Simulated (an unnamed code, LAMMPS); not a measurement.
**A ladder of settings on aqueous Li+ and HSO4-, 4.9 mol of salt per kg of water at 330 K (163 atoms)**

One fixed geometry of aqueous Li+ and HSO4-, 4.9 mol of salt per kg of water at 330 K (163 atoms) is solved on a ladder of settings. A setting counts as converged where the r.m.s. difference of forces stays under 1 % of the r.m.s. force.

Program: the unnamed code. Level of theory: Kohn-Sham DFT, PBE+D4, PAW (set soft_2), plane waves. Results are calculated unless marked as measured.

## 1. The starting structure

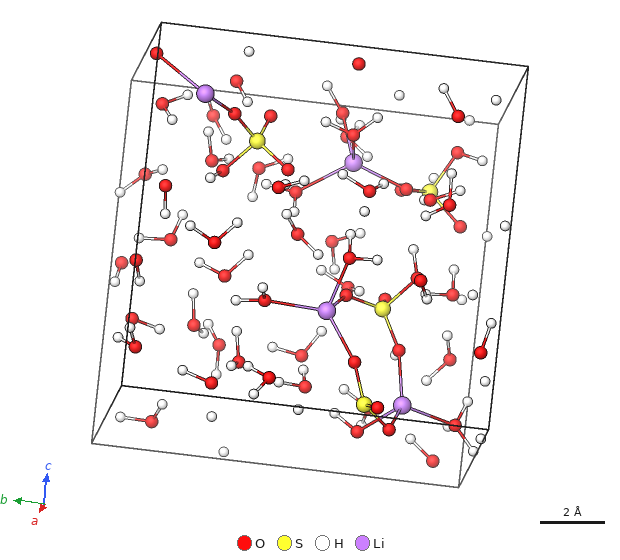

Start, viewed from a free direction; oxygen red, sulfur yellow, hydrogen white, lithium purple. Bonds to atoms that aren't drawn are left out. Some periodic images of atoms are drawn too.

The cell holds 163 atoms: 61 O, 4 S, 94 H and 4 Li. Cell: a = 11.654 Å, b = 11.654 Å, c = 11.654 Å, α = 90.0°, β = 90.0°, γ = 90.0°. 45 H2O, 4 Li+, 4 HSO4- placed at random, at 1.29 g/cm³; overlaps pushed apart, then 10 ps at 420 K with Joung-Cheatham ions (J. Phys. Chem. B 112, 9020 (2008)); MMFF94 bonds, angles, torsions, charges and radii (Halgren, J. Comput. Chem. 17, 490 (1996)) in harmonic and 12-6 forms; SPC/E water (Berendsen, Grigera and Straatsma, J. Phys. Chem. 91, 6269 (1987)). Snapshot after 20 ps at 330 K and fixed volume.

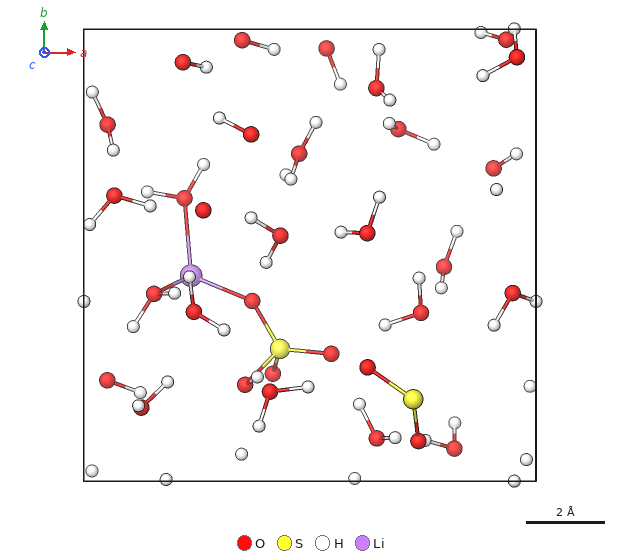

A slice 6 Å thick through the middle of the cell. Bonds to atoms that aren't drawn are left out.

What the set-up can't give: The network of contacts between molecules at the start is that of the classical potential that made the cell, and needn't be the one that DFT or experiment would give. The concentration wasn't checked against solubility and may exceed it. The density was typed from a rule of thumb and may lie off the real one at this temperature. Only the Γ point is sampled in the main run, in a cell whose shortest periodic width is 12 Å.

## 2. Making the structure

A classical potential makes the cell.

This step: classical MD, Joung-Cheatham ions (J. Phys. Chem. B 112, 9020 (2008)); MMFF94 bonds, angles, torsions, charges and radii (Halgren, J. Comput. Chem. 17, 490 (1996)) in harmonic and 12-6 forms; SPC/E water (Berendsen, Grigera and Straatsma, J. Phys. Chem. 91, 6269 (1987)) (LAMMPS 22 Jul 2025 - Update 4).

in.lmp

```
# aqueous Li+ and HSO4-, 4.9 mol of salt per kg of water
units real
atom_style full
boundary p p p
bond_style harmonic
angle_style harmonic
dihedral_style opls
improper_style harmonic
special_bonds lj 0 0 0.5 coul 0 0 0.75
read_data data.lmp
neigh_modify delay 0 every 1 check yes one 4000
comm_modify cutoff 12.0
timestep 0.5
thermo_style custom step time temp pe press density
thermo_modify norm yes
# push overlapping molecules apart
pair_style soft 2.6
pair_coeff * * 0.0
variable a equal ramp(1,60)
fix ad all adapt 1 pair soft a * * v_a
velocity all create 420 486225 mom yes dist gaussian
fix lim all nve/limit 0.03
fix lan all langevin 420 420 50 486226 zero yes
thermo 1000
run 3000 post no
unfix ad
pair_style lj/cut/coul/long 9.0
pair_modify mix arithmetic tail yes
pair_coeff 1 1 0.0763 3.0430   # O
pair_coeff 2 2 0.2681 3.4180   # S
pair_coeff 3 3 0.0763 3.0960   # O
pair_coeff 4 4 0.0100 1.2000   # H
pair_coeff 5 5 0.1553 3.1660   # O
pair_coeff 6 6 0.0000 1.0000   # H
# [... 20 lines left out ...]
compute msd all msd com yes
thermo 5000
fix md all nvt temp 330 330 100
run 20000 post no
print "== T330: mean square displacement over the hold $(c_msd[4]:%.2f) A^2"
unfix md
uncompute msd
write_dump all custom T330.dump id type xs ys zs modify sort id
```

Launch:

```bash
> lmp -in in.lmp -log none -nocite
```

Numbers of over 12 decimals in the logs are rounded to 6 here.

Log:

```text
LAMMPS (22 Jul 2025 - Update 4)
Reading data file ...
  orthogonal box = (0 0 0) to (11.65383 11.65383 11.65383)
  163 atoms
  orthogonal box = (0 0 0) to (11.65383 11.65383 11.65383)
  110 bonds
  73 angles
  12 dihedrals
   Step          Time           Temp          PotEng         Press         Density
         0   0              420            0.58915003     10539.011      1.286999
      1000   500            414.60387      1.3352792      50174.661      1.286999
      2000   1000           422.71974      1.3415142      50943.217      1.286999
      3000   1500           374.26161      1.3004837      53729.103      1.286999
[... 30 lines left out ...]
   Step          Time           Temp          PotEng         Press         Density
[... 4 lines left out ...]
   Step          Time           Temp          PotEng         Press         Density
[... 2 lines left out ...]
     25000   24000          327.92704     -11.043205      4364.8709      1.286999
     30000   29000          304.0846      -11.237857      1446.5115      1.286999
     35000   34000          278.55033     -11.152009     -3737.2974      1.286999
     37000   36000          365.5909      -11.026726      4866.9165      1.286999
== T330: mean square displacement over the hold 15.27 A^2
```

The input also reads data.lmp (atoms, bonds and types; not printed here).

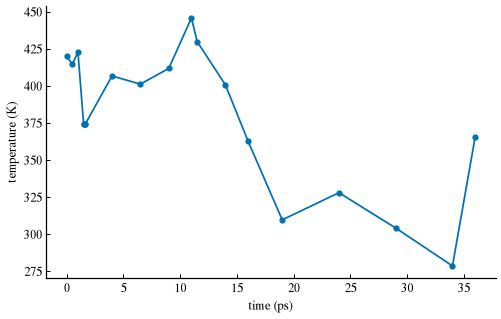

Temperature against time.

## 3. Plane-wave single point

This run is the reference for what follows, at a cutoff of 420 eV.

input.yaml

```yaml
crystal:
  lattice:
    - [11.65383, 0.0, 0.0]
    - [0.0, 11.65383, 0.0]
    - [0.0, 0.0, 11.65383]
  atoms:
    - { symbol: O, position: [0.70576, 0.12031, 0.86055] }
    - { symbol: S, position: [0.72851, 0.18158, 0.7486] }
    - { symbol: O, position: [0.73994, 0.08905, 0.66585] }
    - { symbol: O, position: [0.83265, 0.25214, 0.76194] }
    - { symbol: O, position: [0.62747, 0.25211, 0.73101] }
    - { symbol: H, position: [0.6602, 0.054, 0.8388] }
    - { symbol: O, position: [0.36999, 0.76725, 0.67934] }
    - { symbol: S, position: [0.30754, 0.68724, 0.76036] }
    - { symbol: O, position: [0.38766, 0.65361, 0.84579] }
    - { symbol: O, position: [0.2643, 0.59934, 0.68548] }
    - { symbol: O, position: [0.2231, 0.76139, 0.81298] }
    - { symbol: H, position: [0.29971, 0.80343, 0.6437] }
    - { symbol: O, position: [0.35667, 0.21355, 0.4478] }
    - { symbol: S, position: [0.43371, 0.29296, 0.36594] }
    - { symbol: O, position: [0.37247, 0.39886, 0.38102] }
    - { symbol: O, position: [0.41807, 0.23803, 0.25589] }
    - { symbol: O, position: [0.54722, 0.28211, 0.41159] }
    - { symbol: H, position: [0.38379, 0.23084, 0.52948] }
    - { symbol: O, position: [0.19326, 0.44425, 0.98381] }
    - { symbol: S, position: [0.17277, 0.33106, 0.05666] }
    - { symbol: O, position: [0.25168, 0.25177, 0.00975] }
    - { symbol: O, position: [0.05707, 0.30157, 0.03279] }
    - { symbol: O, position: [0.19784, 0.36782, 0.17288] }
    - { symbol: H, position: [0.15637, 0.50782, 0.01851] }
    - { symbol: O, position: [0.81945, 0.07249, 0.31458] }
    - { symbol: H, position: [0.8203, 0.1294, 0.25037] }
    - { symbol: H, position: [0.75491, 0.09071, 0.36811] }
    - { symbol: O, position: [0.64794, 0.09497, 0.46302] }
    - { symbol: H, position: [0.68853, 0.0965, 0.5386] }
    - { symbol: H, position: [0.60948, 0.17051, 0.44967] }
    - { symbol: O, position: [0.21909, 0.9268, 0.59416] }
    - { symbol: H, position: [0.27093, 0.91584, 0.52667] }
    [... 125 atom lines left out ...]
    - { symbol: H, position: [0.91276, 0.64536, 0.70824] }
    - { symbol: H, position: [0.88094, 0.56336, 0.81732] }
    - { symbol: Li, position: [0.23732, 0.45483, 0.30977] }
    - { symbol: Li, position: [0.09371, 0.85462, 0.83632] }
    - { symbol: Li, position: [0.60042, 0.40373, 0.78178] }
    - { symbol: Li, position: [0.37923, 0.21527, 0.10135] }
kpoints:
  mp_grid: { grid: [1, 1, 1] }
hamiltonian:
  xc: pbe
  dispersion: d4
scf:
  occupations: { method: fixed }
output:
  forces: true
  stress: true
  populations: true
  dos:
    method: { smearing: { sigma: 0.15 } }
    de: 0.1
    projected: { site_lists: { H: [H], Li: [Li], O: [O], S: [S] } }
  eigenvalues: true
  write_density: true
  write_potential: true
  volumetric_format: npy
  elf: true
```

Launch:

```bash
> dft run input.yaml --threads 8 --pin off --max-ram 15872MiB --backend cpu --events-out ev --progress --plain --runs-dir out
```

Log:

```text
Engine: dft, x86_64-unknown-linux-gnu
Pseudopotentials: kind: paw
Pseudopotential: O, paw, valence charge 6, recommended cutoff 420 eV (normal), O.paw
Pseudopotential: S, paw, valence charge 6, recommended cutoff 420 eV (normal), S.paw
Pseudopotential: H, paw, valence charge 1, recommended cutoff 420 eV (normal), H.paw
Pseudopotential: Li, paw, valence charge 3, recommended cutoff 420 eV (normal), Li.paw
[... 5 lines on functional and potentials left out ...]
Crystal: 163 atoms, lattice volume = 1582.727 Å³
Basis set: ecut = 420 eV, 31103 PW (Γ), exchange–correlation on 160×160×160 points (8 copies of the dense FFT grid, shifted against one another)
Bands: 411, of which v1, the nominal top of the filled ones, is band 248 counted from 1 (247 counted from 0)
Symmetry: 1 space group operations
Space group: P1 (ITA 1), of the structure as read, at distance tolerance 1.2e-4 Å
k-points: 1
[... 9 lines on functional and potentials left out ...]
Initial density: superposition of atomic densities (neutral atoms: chi_scale 0, normalization atom), corrected by the library's trained network
Initial wavefunctions: pseudopotential atomic-orbital guess
Functional: x = pbe(κ = 0.804, μ = 0.219515), c = pbe(β = 0.066725)
SCF iter   1: F=—  HF=-40556.278565 eV  |F-HF|=—  |Δ(HF+E_count)|=         —  Δρ=3.50e-3  dr2=2.50e-1  ethr=1.77e-3  ⟨swp⟩=4.0  Hψ=1578  notcnv=0  defer=159
preconditioner: auto → Resta (q_TF=auto, 2.249 Å⁻¹)  ε∞=2.3  [insulator: Δε(μ)=4.147 eV  Ē_g=17.727 eV  n_scr=304 (ndim 8)  ℏωp=20.4 eV  f_vac=0.239  ε∞_Penn≈2.3]
SCF iter   2: F=—  HF=-40556.132484 eV  |F-HF|=—  |Δ(HF+E_count)|=   1.46e-1  Δρ=1.72e-3  dr2=5.06e-2  ethr=5.05e-5  ⟨swp⟩=2.0  Hψ=712  notcnv=0  defer=161
SCF iter   3: F=—  HF=-40556.118789 eV  |F-HF|=—  |Δ(HF+E_count)|=   1.37e-2  Δρ=7.31e-4  dr2=1.36e-2  ethr=1.02e-5  ⟨swp⟩=3.0  Hψ=502  notcnv=0  defer=161
SCF iter   4: F=—  HF=-40556.115058 eV  |F-HF|=—  |Δ(HF+E_count)|=   3.73e-3  Δρ=2.66e-4  dr2=1.32e-3  ethr=2.74e-6  ⟨swp⟩=2.0  Hψ=497  notcnv=0  defer=161
SCF iter   5: F=—  HF=-40556.114927 eV  |F-HF|=—  |Δ(HF+E_count)|=   1.32e-4  Δρ=1.36e-4  dr2=2.62e-4  ethr=2.65e-7  ⟨swp⟩=3.0  Hψ=508  notcnv=0  defer=161
SCF iter   6: F=—  HF=-40556.114902 eV  |F-HF|=—  |Δ(HF+E_count)|=   2.50e-5  Δρ=5.76e-5  dr2=4.36e-5  ethr=5.29e-8  ⟨swp⟩=3.0  Hψ=504  notcnv=0  defer=157
SCF iter   7: F=—  HF=-40556.114706 eV  |F-HF|=—  |Δ(HF+E_count)|=   1.96e-4  Δρ=1.54e-5  dr2=3.07e-6  ethr=8.79e-9  ⟨swp⟩=2.0  Hψ=656  notcnv=0  defer=156
SCF iter   8: F=—  HF=-40556.114707 eV  |F-HF|=—  |Δ(HF+E_count)|=   1.95e-6  Δρ=9.38e-6  dr2=1.18e-6  ethr=6.19e-10  ⟨swp⟩=3.0  Hψ=568  notcnv=0  defer=156
SCF iter   9: F=-40556.114707 eV  HF=-40556.114707 eV  |F-HF|=2.88e-8  |Δ(HF+E_count)|=   8.88e-8  Δρ=1.92e-6  dr2=5.47e-8  ethr=2.02e-11  ⟨swp⟩=21.0  Hψ=4479  notcnv=0
WARN: dispersion: an atom stands within reach of a switch of its C6 between two reference coordination numbers of its element: through that C6 alone, e_disp changes by 0.025 eV or more while the distances to its neighbours run over a stretch of 0.05 Å that contains this geometry (sites counted from 0 in the run's list of atoms or, [...]
SCF 1 converged in 9 iterations: F = -40556.114707 eV  dr2 = 5.47e-8
  greatest PAW one-centre occupation: 1.000 electrons in one spin orbital (limit 2), on the Li atom at site 162 (counted from 0), in its partial waves of l = 0
WARN: The input density's exchange-correlation potential varies sharply where the density is thin. Do not read a vacuum level from v_tot or v_xc, or from such a field of the output density. On a cell that repeats whose density bears no net charge and no dipole along the vacuum's axis use v_es (v_loc + v_h of the components); [...]
SCF converged after 9 iterations
Free energy (F): -40556.114707 eV
Harris-Foulkes:  -40556.114707 eV  (|F-HF|=2.88e-8)
Internal energy: -40556.114707 eV  (E = F + TS)
E sigma→0 (E₀):  -40556.114707 eV
Fermi energy:    -0.782731 eV
--- Per-component energies (eV) ---
  E_band       = -4691.015803
  E_kinetic    = 12567.672584
  E_local      = -39720.084890  (includes V_loc(G=0)·N_el)
  E_nonlocal   = 3068.633625
  E_hartree    = 14474.469455
  E_xc         = -5746.020467
  E_vxc        = -7197.236558  (∫ρ·V_xc dr)
  E_paw        = -12218.007284  (= ΣΔE_a)
  E_vpaw       = -2358.993465  (= ΣTr[D̂ρ^β])
  E_aug_tail   = 0.043525  (compensation charges beyond the density's cutoff)
  E_ewald      = -12976.045899
  E_disp       = -6.775357  (pairwise vdW)
  E_smearing   = -0.000000  (= −TS)
  E_closure    = 0.000000  (closes the sum)
  Σ components = -40556.114707   (vs F -40556.114707, Δ=0.00e0)
--- Forces (eV/Å), atoms counted from 1 ---
  atom   1  O     -0.21084989    -1.29089426     3.05311112
  atom   2  S      1.39993559     1.45949296    -3.21760426
  atom   3  O      0.30421228    -0.29700899    -0.35647553
  atom   4  O     -0.56267340    -0.89155254     0.02897497
  atom   5  O     -1.08625032     1.00531403    -0.53132861
  atom   6  H     -0.71521218    -0.81044852     0.35199126
  atom   7  O      1.03370281     1.82791207    -2.15075035
  atom   8  S     -1.11412376     1.49953657     1.82851291
  atom   9  O      1.93549732    -1.88478122     1.29623290
  atom  10  O     -0.69386236    -2.07524599    -0.58890869
  atom  11  O     -1.75415379     0.04122963     0.56441033
  atom  12  H      0.72647928     1.12191268    -0.35381956
  atom  13  O      0.33890428    -0.51922279     1.40887903
  atom  14  S     -2.89547645    -2.47231939    -0.96255243
[...]
atom 162  Li    -0.14191310     1.03291084     0.33764961
  atom 163  Li     0.79701885    -0.18153804    -0.33952349
  max |Σ_I F_I| component: 9.31e-5 eV/Å
--- Stress (GPa, compression-positive) ---
        0.726675      -0.500889       0.163311
       -0.500887       0.358549      -0.403546
        0.163312      -0.403547       0.212184
  P = ⅓ Tr σ = 0.4325 GPa (4.325 kbar)
--- Band table (eV) ---
  k-point 0: bands = ["-43.8866", "-43.7996", "-43.7200", "-43.5378", [... 395 levels ...], "12.0253", "12.0800", "12.0857", "12.1511", "12.1694", "12.1824", "12.2069", "12.2505", "12.2870", "12.3073", "12.3508", "12.4409"]
--- Löwdin populations: 163 sites ---
  site symbol       q [e]
     0      O      6.6153
     1      S      3.4760
     2      O      6.7453
[...]
162     Li      2.2396
  spilling = 0.012953 (of n_electrons = 496.000000)
```

The job ended after 10 s (8 threads of Intel Xeon Platinum 8488C (Sapphire Rapids), shared host; peak memory 2.2 GiB; 73 s of CPU time).

The program notes that the dispersion model switches parameters near this geometry and the exchange-correlation potential is rough where the density is thin.

Numbers from this run:

```yaml
free_energy: -40556.1147 eV
free_energy_per_atom: -248.8105 eV/atom
scf_cycles: 9
pressure: 0.4325 GPa
r_m_s_force_component: 0.7706 eV/Å
longest_force: 4.575 eV/Å
fermi_energy: -0.7827 eV
spacing_of_highest_filled_and_lowest_empty_level: 3.885 eV
spilling_of_the_projection: 0.01295
```

The r.m.s. force component of 0.77 eV/Å and the pressure of 0.43 GPa set the scale for the differences below.

## 4. Cutoff 600 eV

The basis is enlarged, to see how much basis error the reference still holds. It goes from 420 to 600 eV.

Changes to input.yaml since step 3:

```diff
@@ -17,3 +17,3 @@
   stress: true
-  populations: true
+  populations: intrinsic
   dos:
@@ -23,5 +23,3 @@
   eigenvalues: true
-  write_density: true
-  write_potential: true
-  volumetric_format: npy
-  elf: true
+basis:
+  ecutwfc: "600 eV"
```

Log:

```text
[...]
Crystal: 163 atoms, lattice volume = 1582.727 Å³
Basis set: ecut = 600 eV, 52635 PW (Γ), exchange–correlation on 192×192×192 points (8 copies of the dense FFT grid, shifted against one another)
Bands: 411, of which v1, the nominal top of the filled ones, is band 248 counted from 1 (247 counted from 0)
Symmetry: 1 space group operations
[...]
k-points: 1
[...]
SCF iter   1: F=—  HF=-40556.989835 eV  |F-HF|=—  |Δ(HF+E_count)|=         —  Δρ=3.65e-3  dr2=2.51e-1  ethr=1.77e-3  ⟨swp⟩=4.0  Hψ=1588  notcnv=0  defer=159
[...]
SCF iter   8: F=—  HF=-40556.834724 eV  |F-HF|=—  |Δ(HF+E_count)|=   1.96e-6  Δρ=8.73e-6  dr2=1.01e-6  ethr=5.83e-10  ⟨swp⟩=3.0  Hψ=507  notcnv=0  defer=156
SCF iter   9: F=-40556.834724 eV  HF=-40556.834724 eV  |F-HF|=2.75e-8  |Δ(HF+E_count)|=   4.34e-8  Δρ=1.90e-6  dr2=5.08e-8  ethr=2.02e-11  ⟨swp⟩=15.0  Hψ=3331  notcnv=0
[...]
SCF 1 converged in 9 iterations: F = -40556.834724 eV  dr2 = 5.08e-8
[...]
SCF converged after 9 iterations
Free energy (F): -40556.834724 eV
[...]
Internal energy: -40556.834724 eV  (E = F + TS)
E sigma→0 (E₀):  -40556.834724 eV
Fermi energy:    -0.783208 eV
[...]
Σ components = -40556.834724   (vs F -40556.834724, Δ=0.00e0)
--- Forces (eV/Å), atoms counted from 1 ---
  atom   1  O     -0.21902567    -1.30589425     3.05338816
  atom   2  S      1.39888042     1.45943337    -3.21852062
  atom   3  O      0.30407227    -0.29788856    -0.35970088
  atom   4  O     -0.56099316    -0.88981560     0.02981422
[...]
atom 163  Li     0.79752294    -0.18174586    -0.33983982
  max |Σ_I F_I| component: 5.45e-5 eV/Å
--- Stress (GPa, compression-positive) ---
        0.673887      -0.500313       0.156724
       -0.500311       0.302076      -0.409557
        0.156725      -0.409558       0.159645
  P = ⅓ Tr σ = 0.3785 GPa (3.785 kbar)
--- Band table (eV) ---
[...]
--- intrinsic populations: 163 sites ---
  site symbol       q [e]
     0      O      6.7412
     1      S      3.5265
     2      O      6.8887
[...]
162     Li      2.2397
  spilling = 0.000000 (of n_electrons = 496.000000)
```

Elapsed: 14 s, on 8 threads; peak memory 3.4 GiB; 1.7 min of CPU time.

Forces differ from the reference by 7.9 meV/Å r.m.s., 1.0 % of their size, over a tolerance of 1 %; the energy by -4.4 meV/atom and the pressure by -0.054 GPa. This is the tighter run, so the reference isn't converged in this setting (nor is this run shown to be).

(Part 1 of 4 ends here.)

[Logs are printed without paths, hosts, clocks, repeated set-up lines and the standing remarks that a program may print on its own settings, such as how far it seeks lower states.]

[Hosts, paths, dates, database ids (printed as entryN), source tags and the programs' standing remarks are cut or masked in the printed files.]

[The MMFF94 radii named for the starting cell were scaled by 0.96; in molecules described by MMFF94, hydrogen bound to N, O or S took a small fixed 12-6 site in their place.]
